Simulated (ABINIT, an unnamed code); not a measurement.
# A GW chain in ABINIT: Li2O (Fm-3m), part 2 of 3

Wanted: ground state, empty states, screening and self-energy for Li2O (Fm-3m).

ABINIT 10.8.3.22 (patched build); LDA and many-body steps on it, plane waves. Known limits of the many-body steps: not at the basis limit; coarse k mesh.

So far. Step 2 (Ground state): The gap is indirect, with the least direct gap 0.47 eV higher.

## Step 3: Bands along the symmetry lines

Level of this step: DFT, LDA, plane waves, norm-conserving pseudopotentials (ABINIT).

The cheap functional maps the bands first; the places of the edges decide which points the dearer methods must see.

run.abi

```
acell 3*1.0 Angstrom
rprim 
  -0.000000000000 2.305000000000 2.305000000000
  2.305000000000 0.000000000000 2.305000000000
  2.305000000000 2.305000000000 -0.000000000000
ntypat 2
znucl 3 8
natom 3
typat 1 1 2
xred 
  0.250000000000 0.250000000000 0.250000000000
  0.750000000000 0.750000000000 0.750000000000
  0.000000000000 0.000000000000 0.000000000000
pp_dirpath "pseudos"
pseudos "Li.upf, O.upf"
ecut 36
iscf -2
irdden 1
kptopt 0
nkpt 50
kpt 
  0.00000000 0.00000000 0.00000000
  0.06250000 0.00000000 0.06250000
  0.12500000 0.00000000 0.12500000
  0.18750000 0.00000000 0.18750000
  0.25000000 0.00000000 0.25000000
  0.31250000 0.00000000 0.31250000
  0.37500000 0.00000000 0.37500000
  0.43750000 0.00000000 0.43750000
  0.50000000 0.00000000 0.50000000
  0.51562500 0.03125000 0.51562500
  0.53125000 0.06250000 0.53125000
  0.54687500 0.09375000 0.54687500
  0.56250000 0.12500000 0.56250000
  0.57812500 0.15625000 0.57812500
  0.59375000 0.18750000 0.59375000
  0.60937500 0.21875000 0.60937500
  0.62500000 0.25000000 0.62500000
  0.37500000 0.37500000 0.75000000
  0.32812500 0.32812500 0.65625000
  0.28125000 0.28125000 0.56250000
  0.23437500 0.23437500 0.46875000
  0.18750000 0.18750000 0.37500000
  0.14062500 0.14062500 0.28125000
  0.09375000 0.09375000 0.18750000
  0.04687500 0.04687500 0.09375000
  0.00000000 0.00000000 0.00000000
  0.06250000 0.06250000 0.06250000
  0.12500000 0.12500000 0.12500000
  0.18750000 0.18750000 0.18750000
  0.25000000 0.25000000 0.25000000
  0.31250000 0.31250000 0.31250000
  0.37500000 0.37500000 0.37500000
  0.43750000 0.43750000 0.43750000
  0.50000000 0.50000000 0.50000000
  0.50000000 0.46875000 0.53125000
  0.50000000 0.43750000 0.56250000
  0.50000000 0.40625000 0.59375000
  0.50000000 0.37500000 0.62500000
  0.50000000 0.34375000 0.65625000
  0.50000000 0.31250000 0.68750000
  0.50000000 0.28125000 0.71875000
  0.50000000 0.25000000 0.75000000
  0.50000000 0.21875000 0.71875000
  0.50000000 0.18750000 0.68750000
  0.50000000 0.15625000 0.65625000
  0.50000000 0.12500000 0.62500000
  0.50000000 0.09375000 0.59375000
  0.50000000 0.06250000 0.56250000
  0.50000000 0.03125000 0.53125000
  0.50000000 0.00000000 0.50000000
istwfk *1
nband 13
nbdbuf 2
tolwfr 1e-08
nstep 40
prtwf 0
prtvol 0
indata_prefix "in"
outdata_prefix "out"
tmpdata_prefix "tmp"
```

On the command line:

```bash
$ abinit run.abi > log
```

Numbers of over 12 decimals in the logs are rounded to 6 here.

Output:

```text
.Version 10.8.3.22 of ABINIT. v10.8.2 released Aug 2026.

 Symmetries : space group Fm -3 m (#225); Bravais cF (face-center cubic)
[... echo of the input left out ...]
== DATASET  1 ==================================================================
-   mpi_nproc: 1, omp_nthreads: -1 (-1 if OMP is not activated)

--- !DatasetInfo
iteration_state: {dtset: 1, }
dimensions: {natom: 3, nkpt: 50, mband: 13, nsppol: 1, nspinor: 1, nspden: 1, mpw: 1727, }
cutoff_energies: {ecut:  36.0, pawecutdg:  -1.0, }
electrons: {nelect:   1.20000000E+01, charge:   0.00000000E+00, occopt:   1.00000000E+00, tsmear:   1.00000000E-02, }

 Real(R)+Recip(G) space primitive vectors, cartesian coordinates (Bohr,Bohr^-1):
 R(1)=  0.0000000  4.3558187  4.3558187  G(1)= -0.1147890  0.1147890  0.1147890
 R(2)=  4.3558187  0.0000000  4.3558187  G(2)=  0.1147890 -0.1147890  0.1147890
 R(3)=  4.3558187  4.3558187  0.0000000  G(3)=  0.1147890  0.1147890 -0.1147890
 Unit cell volume ucvol=  1.6528726E+02 bohr^3
 Angles (23,13,12)=  6.00000000E+01  6.00000000E+01  6.00000000E+01 degrees

 getcut: wavevector=  0.0000  0.0000  0.0000  ngfft=  36  36  36
         ecut(hartree)=     36.000   => boxcut(ratio)=   2.16372

--- Pseudopotential description ------------------------------------------------
- Li Generated using ONCVPSP code by D. R. Hamann
-  3.00000   3.00000  180309                  znucl, zion, pspdat
12 -1012 1 -1 1944                            pspcod,pspxc,lmax,lloc,mmax
     nproj     2     2     0
  pspatm : epsatm=    2.61415252
         --- l  ekb(1:nproj) -->
             0   -4.854561   -1.448487
             1   -2.179236   -0.444438
 pspatm: atomic psp has been read  and splines computed

- O Generated using ONCVPSP code by D. R. Hamann
-  8.00000   6.00000  201201                  znucl, zion, pspdat
12 -1012 2 -1 926                             pspcod,pspxc,lmax,lloc,mmax
     nproj     2     2     1
  pspatm : epsatm=    6.27558587
         --- l  ekb(1:nproj) -->
             0    6.026028    0.816167
[...]
2   -1.033686
 pspatm: atomic psp has been read  and splines computed

--------------------------------------------------------------------------------

================================================================================
 prteigrs : about to open file out_EIG
 Non-SCF case, kpt    1 (  0.00000  0.00000  0.00000), residuals and eigenvalues=
  1.59E-09  6.11E-09  3.50E-09  1.27E-09  3.05E-09  6.98E-09  4.40E-09  5.55E-10
  1.19E-09  5.06E-09  2.50E-09  9.00E-09  2.28E-09
 -1.5168E+00 -1.5030E+00 -5.3255E-01  2.1147E-02  2.1147E-02  2.1147E-02
  2.1616E-01  4.4960E-01  4.4960E-01  4.4960E-01  7.1287E-01  7.1287E-01
  7.1287E-01
 Non-SCF case, kpt    2 (  0.06250  0.00000  0.06250), residuals and eigenvalues=
  1.40E-09  5.60E-09  3.92E-09  1.45E-09  1.50E-09  9.97E-09  4.67E-10  8.07E-10
  8.69E-09  2.63E-09  9.74E-09  3.84E-09  5.81E-08
[...]
5.71E-09  6.55E-10  1.86E-09  5.66E-09  5.36E-08
[...]
7.5010E-01
[...]
Non-SCF case, kpt   49 (  0.50000  0.03125  0.53125), residuals and eigenvalues=
[...]
8.6572E-01
 Non-SCF case, kpt   50 (  0.50000  0.00000  0.50000), residuals and eigenvalues=
[...]
-1.5114E+00 -1.5069E+00 -5.2318E-01 -3.7414E-02 -3.1476E-02 -3.1476E-02
  1.9903E-01  5.1050E-01  5.1050E-01  5.5866E-01  5.9773E-01  7.5309E-01
  8.7409E-01

--- !ResultsGS
iteration_state: {dtset: 1, }
comment   : Summary of ground state results
lattice_vectors:
- [ -0.0000000,   4.3558187,   4.3558187, ]
- [  4.3558187,   0.0000000,   4.3558187, ]
- [  4.3558187,   4.3558187,  -0.0000000, ]
lattice_lengths: [   6.16006,    6.16006,    6.16006, ]
lattice_angles: [ 60.000,  60.000,  60.000, ] # degrees, (23, 13, 12)
lattice_volume:   1.6528726E+02
convergence: {deltae:  0.000E+00, res2:  0.000E+00, residm:  9.969E-09, diffor:  0.000E+00, }
etotal    :  -3.08752226E+01
entropy   :   0.00000000E+00
fermie    :   2.11466889E-02
cartesian_stress_tensor: null
pressure_GPa: null
xred      :
- [  2.5000E-01,   2.5000E-01,   2.5000E-01, Li]
- [  7.5000E-01,   7.5000E-01,   7.5000E-01, Li]
- [  0.0000E+00,   0.0000E+00,   0.0000E+00,  O]
cartesian_forces: null
force_length_stats: {min: null, max: null, mean: null, }

 Integrated electronic density in atomic spheres:
 ------------------------------------------------
 Atom  Sphere_radius  Integrated_density
[...]
================================================================================

 ----iterations are completed or convergence reached----

 Mean square residual over all n,k,spin=   32.514E-10; max=  99.688E-10
 reduced coordinates (array xred) for    3 atoms
[...]
0.750000000000      0.750000000000      0.750000000000
       0.000000000000      0.000000000000      0.000000000000

 cartesian coordinates (angstrom) at end:
    1      1.152500     1.152500     1.152500
    2      3.457500     3.457500     3.457500
    3      0.000000     0.000000     0.000000
 length scales=  1.889726125908  1.889726125908  1.889726125908 bohr
              =  1.000000000000  1.000000000000  1.000000000000 angstroms
 prteigrs : about to open file out_EIG
 Eigenvalues (hartree) for nkpt=  50  k points:
 kpt#   1, nband= 13, wtk=  1.00000, kpt=  0.0000  0.0000  0.0000 (reduced coord)
[...]
kpt#   2, nband= 13, wtk=  1.00000, kpt=  0.0625  0.0000  0.0625 (reduced coord)
[...]
kpt#   3, nband= 13, wtk=  1.00000, kpt=  0.1250  0.0000  0.1250 (reduced coord)
[...]
kpt#  49, nband= 13, wtk=  1.00000, kpt=  0.5000  0.0313  0.5313 (reduced coord)
  -1.51131   -1.50691   -0.52316   -0.03734   -0.03220   -0.03152    0.20138    0.50651
   0.51098    0.55819    0.59903    0.75668    0.86572
 kpt#  50, nband= 13, wtk=  1.00000, kpt=  0.5000  0.0000  0.5000 (reduced coord)
  -1.51135   -1.50687   -0.52318   -0.03741   -0.03148   -0.03148    0.19903    0.51050
   0.51050    0.55866    0.59773    0.75309    0.87409

== END DATASET(S) ==============================================================
================================================================================

 -outvars: echo values of variables after computation  --------
            nband          13
             nkpt          50
          spgroup         225
 [... the other variables as echoed above ...]

 Calculation completed.
```

Numbers from this step:

| Item | Value |
| --- | --- |
| gap | 4.840 eV |
| k of the valence top | 0, 0, 0 |
| k of the conduction bottom | 0.5, 0, 0.5 |
| least direct gap | 5.306 eV |

The gap is 4.840 eV, as in the run before at this level.

The electronic bands at the labelled points (eV, zero at the top of the highest filled band; v1 is the highest filled band, c1 the lowest empty one):

| point | v4 | v3 | v2 | v1 | c1 | c2 | c3 | c4 |
| --- | --- | --- | --- | --- | --- | --- | --- | --- |
| Γ | -15.07 | 0.00 | 0.00 | 0.00 | 5.31 | 11.66 | 11.66 | 11.66 |
| X | -14.81 | -1.59 | -1.43 | -1.43 | 4.84 | 13.32 | 13.32 | 14.63 |
| U | -14.80 | -2.07 | -1.52 | -1.13 | 6.43 | 11.46 | 13.09 | 14.21 |
| jump to K | -14.80 | -2.07 | -1.52 | -1.13 | 6.43 | 11.46 | 13.09 | 14.21 |
| Γ | -15.07 | 0.00 | 0.00 | 0.00 | 5.31 | 11.66 | 11.66 | 11.66 |
| L | -14.85 | -2.81 | -0.46 | -0.46 | 9.12 | 9.76 | 11.84 | 11.84 |
| W | -14.80 | -1.89 | -1.51 | -1.51 | 7.07 | 10.25 | 13.97 | 13.97 |
| X | -14.81 | -1.59 | -1.43 | -1.43 | 4.84 | 13.32 | 13.32 | 14.63 |

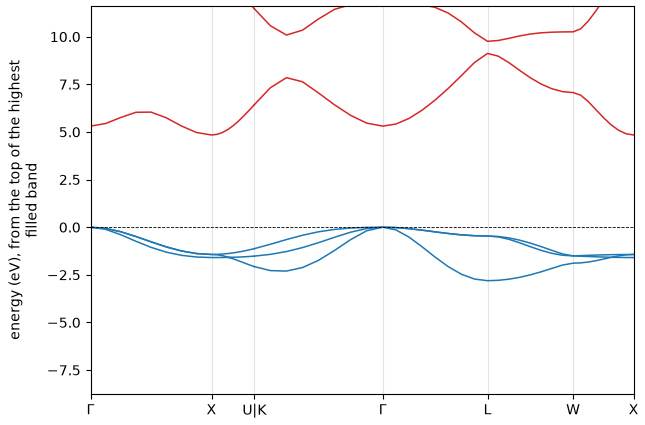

Electronic bands along the path; lines of filled and empty bands in two colours.

## Step 4: Empty states on the mesh, 4×4×4 mesh, 85 bands

The sums over transitions need many empty states on a uniform mesh; this step solves for them.

run.abi

```
acell 3*1.0 Angstrom
rprim 
  -0.000000000000 2.305000000000 2.305000000000
  2.305000000000 0.000000000000 2.305000000000
  2.305000000000 2.305000000000 -0.000000000000
ntypat 2
znucl 3 8
natom 3
typat 1 1 2
xred 
  0.250000000000 0.250000000000 0.250000000000
  0.750000000000 0.750000000000 0.750000000000
  0.000000000000 0.000000000000 0.000000000000
pp_dirpath "pseudos"
pseudos "Li.upf, O.upf"
ecut 36
ngkpt 4 4 4
nshiftk 1
shiftk 0 0 0
kptopt 1
chksymbreak 0
iscf -2
irdden 1
istwfk *1
nband 85
nbdbuf 6
tolwfr 1e-09
nstep 60
prtvol 0
indata_prefix "in"
outdata_prefix "out"
tmpdata_prefix "tmp"
```

On the command line:

```bash
$ abinit run.abi > log
```

Output:

```text
.Version 10.8.3.22 of ABINIT. v10.8.2 released Aug 2026.

 Symmetries : space group Fm -3 m (#225); Bravais cF (face-center cubic)
[... echo of the input left out ...]
== DATASET  1 ==================================================================
-   mpi_nproc: 1, omp_nthreads: -1 (-1 if OMP is not activated)

--- !DatasetInfo
iteration_state: {dtset: 1, }
dimensions: {natom: 3, nkpt: 8, mband: 85, nsppol: 1, nspinor: 1, nspden: 1, mpw: 1724, }
cutoff_energies: {ecut:  36.0, pawecutdg:  -1.0, }
electrons: {nelect:   1.20000000E+01, charge:   0.00000000E+00, occopt:   1.00000000E+00, tsmear:   1.00000000E-02, }

 Real(R)+Recip(G) space primitive vectors, cartesian coordinates (Bohr,Bohr^-1):
 R(1)=  0.0000000  4.3558187  4.3558187  G(1)= -0.1147890  0.1147890  0.1147890
 R(2)=  4.3558187  0.0000000  4.3558187  G(2)=  0.1147890 -0.1147890  0.1147890
 R(3)=  4.3558187  4.3558187  0.0000000  G(3)=  0.1147890  0.1147890 -0.1147890
 Unit cell volume ucvol=  1.6528726E+02 bohr^3
 Angles (23,13,12)=  6.00000000E+01  6.00000000E+01  6.00000000E+01 degrees

 getcut: wavevector=  0.0000  0.0000  0.0000  ngfft=  36  36  36
         ecut(hartree)=     36.000   => boxcut(ratio)=   2.16372

--- Pseudopotential description ------------------------------------------------
- Li Generated using ONCVPSP code by D. R. Hamann
-  3.00000   3.00000  180309                  znucl, zion, pspdat
12 -1012 1 -1 1944                            pspcod,pspxc,lmax,lloc,mmax
     nproj     2     2     0
  pspatm : epsatm=    2.61415252
         --- l  ekb(1:nproj) -->
             0   -4.854561   -1.448487
             1   -2.179236   -0.444438
 pspatm: atomic psp has been read  and splines computed

- O Generated using ONCVPSP code by D. R. Hamann
-  8.00000   6.00000  201201                  znucl, zion, pspdat
12 -1012 2 -1 926                             pspcod,pspxc,lmax,lloc,mmax
     nproj     2     2     1
  pspatm : epsatm=    6.27558587
         --- l  ekb(1:nproj) -->
             0    6.026028    0.816167
[...]
2   -1.033686
 pspatm: atomic psp has been read  and splines computed

--------------------------------------------------------------------------------

================================================================================
 prteigrs : about to open file out_EIG
 Non-SCF case, kpt    1 (  0.00000  0.00000  0.00000), residuals and eigenvalues=
  5.45E-10  5.29E-10  5.53E-11  5.39E-11  7.82E-11  9.05E-11  9.19E-11  6.02E-11
  7.01E-11  4.81E-10  2.68E-11  1.87E-10  6.49E-10  1.77E-10  4.01E-10  5.69E-11
  3.22E-10  6.43E-10  2.87E-10  2.13E-10  2.30E-10  3.47E-10  9.94E-10  2.99E-10
[...]
6.84E-10  7.65E-07  1.21E-06  2.54E-06  1.36E-05
 -1.5168E+00 -1.5030E+00 -5.3255E-01  2.1147E-02  2.1147E-02  2.1147E-02
  2.1616E-01  4.4960E-01  4.4960E-01  4.4960E-01  7.1287E-01  7.1287E-01
  7.1287E-01  8.0282E-01  8.0282E-01  1.0361E+00  1.0361E+00  1.0361E+00
[...]
4.1830E+00  4.4425E+00  4.4425E+00  4.5288E+00  4.5288E+00  4.5288E+00
  4.5334E+00  4.5334E+00  4.5334E+00  4.5962E+00  4.5962E+00  4.5962E+00
  4.6024E+00
 prteigrs : prtvol=0 or 1, do not print more k-points.

--- !ResultsGS
iteration_state: {dtset: 1, }
comment   : Summary of ground state results
lattice_vectors:
- [ -0.0000000,   4.3558187,   4.3558187, ]
- [  4.3558187,   0.0000000,   4.3558187, ]
- [  4.3558187,   4.3558187,  -0.0000000, ]
lattice_lengths: [   6.16006,    6.16006,    6.16006, ]
lattice_angles: [ 60.000,  60.000,  60.000, ] # degrees, (23, 13, 12)
lattice_volume:   1.6528726E+02
convergence: {deltae:  0.000E+00, res2:  0.000E+00, residm:  9.944E-10, diffor:  0.000E+00, }
etotal    :  -3.08752226E+01
entropy   :   0.00000000E+00
fermie    :   2.11466889E-02
cartesian_stress_tensor: null
pressure_GPa: null
xred      :
- [  2.5000E-01,   2.5000E-01,   2.5000E-01, Li]
- [  7.5000E-01,   7.5000E-01,   7.5000E-01, Li]
- [  0.0000E+00,   0.0000E+00,   0.0000E+00,  O]
cartesian_forces: null
force_length_stats: {min: null, max: null, mean: null, }

 Integrated electronic density in atomic spheres:
 ------------------------------------------------
 Atom  Sphere_radius  Integrated_density
[...]
================================================================================

 ----iterations are completed or convergence reached----

 Mean square residual over all n,k,spin=   34.772E-11; max=  99.441E-11
 reduced coordinates (array xred) for    3 atoms
[...]
0.750000000000      0.750000000000      0.750000000000
       0.000000000000      0.000000000000      0.000000000000

 cartesian coordinates (angstrom) at end:
    1      1.152500     1.152500     1.152500
    2      3.457500     3.457500     3.457500
    3      0.000000     0.000000     0.000000
 length scales=  1.889726125908  1.889726125908  1.889726125908 bohr
              =  1.000000000000  1.000000000000  1.000000000000 angstroms
 prteigrs : about to open file out_EIG
 Eigenvalues (hartree) for nkpt=   8  k points:
 kpt#   1, nband= 85, wtk=  0.01563, kpt=  0.0000  0.0000  0.0000 (reduced coord)
[...]
3.77646    3.77646    3.86416    3.86416    3.86416    4.15636    4.15636    4.15636
   4.18304    4.44255    4.44255    4.52876    4.52876    4.52876    4.53340    4.53340
   4.53340    4.59619    4.59619    4.59620    4.60237
 prteigrs : prtvol=0 or 1, do not print more k-points.

== END DATASET(S) ==============================================================
================================================================================

 -outvars: echo values of variables after computation  --------
            nband          85
             nkpt           8
          spgroup         225
 [... the other variables as echoed above ...]

 Calculation completed.
```

This step gave:

```
gap                                                           : 4.840 eV
k of the valence top                                          : 0, 0, 0
k of the conduction bottom                                    : 0.5, 0.5, 0
least direct gap                                              : 5.306 eV
k points computed                                             : 8
lowest point of the top converged band, above the valence top : 109.9971 eV
```

On this mesh the gap is 4.840 eV.

## Step 5: Screening, 4×4×4 mesh, 79 bands, screening to 217.7 eV

The RPA dielectric matrix is built and inverted for each q.

This step: RPA screening on LDA, plane waves, norm-conserving pseudopotentials.

Changes to run.abi since step 4:

```diff
@@ -21,10 +21,11 @@
 chksymbreak 0
-iscf -2
-irdden 1
 istwfk *1
-nband 85
-nbdbuf 6
-tolwfr 1e-09
-nstep 60
-prtvol 0
+occopt 1
+irdwfk 1
+optdriver 3
+nband 79
+ecuteps 8
+inclvkb 2
+awtr 1
+symchi 1
 indata_prefix "in"
```

On the command line:

```bash
$ abinit run.abi > log
```

Output:

```text
.Version 10.8.3.22 of ABINIT. v10.8.2 released Aug 2026.

 Symmetries : space group Fm -3 m (#225); Bravais cF (face-center cubic)
[... echo of the input left out ...]
== DATASET  1 ==================================================================
-   mpi_nproc: 1, omp_nthreads: -1 (-1 if OMP is not activated)

--- !DatasetInfo
iteration_state: {dtset: 1, }
dimensions: {natom: 3, nkpt: 8, mband: 79, nsppol: 1, nspinor: 1, nspden: 1, mpw: 1724, }
cutoff_energies: {ecut:  36.0, pawecutdg:  -1.0, }
electrons: {nelect:   1.20000000E+01, charge:   0.00000000E+00, occopt:   1.00000000E+00, tsmear:   1.00000000E-02, }

 SCREENING: Calculation of the susceptibility and dielectric matrices

 Based on a program developped by R.W. Godby, V. Olevano, G. Onida, and L. Reining.
 Incorporated in ABINIT by V. Olevano, G.-M. Rignanese, and M. Torrent.
.Using double precision arithmetic ; gwpc =  8

[... cell and pseudopotentials left out ...]
--------------------------------------------------------------------------------

 ==== K-mesh for the wavefunctions ====
 Number of points in the irreducible wedge :     8
[... list of points left out ...]
 Together with 48 symmetry operations and time-reversal symmetry
 yields    64 points in the full Brillouin Zone.

 ==== Q-mesh for the screening function ====
 Number of points in the irreducible wedge :     8
[... list of points left out ...]
 Together with 48 symmetry operations and time-reversal symmetry
 yields    64 points in the full Brillouin Zone.

 setmesh: FFT mesh size selected  =    24x   24x   24
          total number of points  =        13824

 vcoul_init : cutoff-mode = AUXILIARY_FUNCTION
 q-points for optical limit:   1
     1)      0.000010    0.000020    0.000030

- screening: taking advantage of time-reversal symmetry
- Maximum band index for partially occupied states nbvw = 6
- Remaining bands to be divided among processors   nbcw = 73
- Number of bands treated by each node ~73

 Number of electrons calculated from density =   12.0000; Expected =   12.0000
 average of density, n =  0.072601
 r_s =    1.4870
 omega_plasma =   25.9912 [eV]

 calculating chi0 at frequencies [eV] :
  1    0.000000E+00    0.000000E+00
  2    0.000000E+00    2.599121E+01

--------------------------------------------------------------------------------
  q-point number  1        q = ( 0.000000, 0.000000, 0.000000) [r.l.u.]
--------------------------------------------------------------------------------
[... chi0 elements left out ...]
 For q-point:  0.000010 0.000020 0.000030
  dielectric constant =   2.8265
  dielectric constant without local fields =   3.0944

  Average fulfillment of the sum rule on Im[epsilon] for q-point    1 :     73.62  [%]
[... wings left out ...]
  q-point number  2        q = ( 0.250000, 0.000000, 0.000000) [r.l.u.]
--------------------------------------------------------------------------------
[... chi0 elements left out ...]
  Average fulfillment of the sum rule on Im[epsilon] for q-point    2 :     85.50  [%]

 [... 6 further q-points ...]
```

This step gave:

| Item | Value |
| --- | --- |
| ε∞ with local fields, on this mesh, along the program's q direction | 2.826 |
| the same without local fields | 3.094 |
| plasma frequency | 25.99 eV |
| plane waves in the screening matrix | 169 |

Local fields lower ε∞ by 9 %. On a Γ-centred mesh this coarse the value itself is usually too large, while a short band sum pulls it down.

[end of part 2 of 3]

[Paths, hosts, dates, memory and timing lines, banners, echoed tables and standing remarks are left out of the program output.]

[Logs are printed without paths, hosts, clocks, repeated set-up lines and the standing remarks that a program may print on its own settings, such as how far it seeks lower states.]

[Runs of the session that timed out or met a known fault of the program may be left out.]

[Hosts, paths, dates, database ids (printed as entryN), source tags and the programs' standing remarks are cut or masked in the printed files.]

[G0W0 gaps are taken among the corrected bands and points alone; a level outside them can change the order at an edge.]

[Where the unnamed code stands beside ABINIT at settings called matched, ABINIT's density can come from a denser mesh and the files from another edition; pairs whose starting gaps differed by over 0.03 eV were left out, so agreement reads better than it is.]
